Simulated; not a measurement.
# Bond lengths in PbTe₀.₁₈₈Se₀.₈₁₂

A rock-salt alloy, PbTe₀.₁₈₈Se₀.₈₁₂, in a cell of 32 atoms. Calculated with the PBE functional (a plane-wave cutoff of 420 eV and 4 × 2 × 2 k-points). The mixed sites were filled at random, and cell and atoms were relaxed.

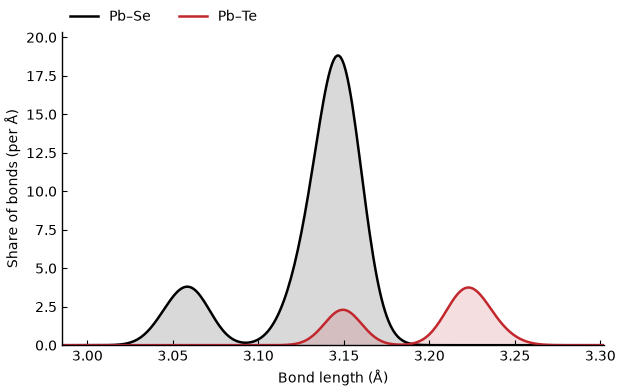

Pb–Se bonds average 3.131 Å and Pb–Te bonds 3.199 Å. That is a difference of 0.07 Å between atoms that share one kind of site, so the atoms round them have to move. The mean over all bonds is 3.144 Å. The curves are smoothed by 0.011 Å.

Measured cost: 4.5 min on 8 threads of Arm Neoverse V2, shared host (cell relaxation, PBE, Te3Pb16Se13, 32 atoms, k-mesh 4×2×2, cutoff 420 eV).
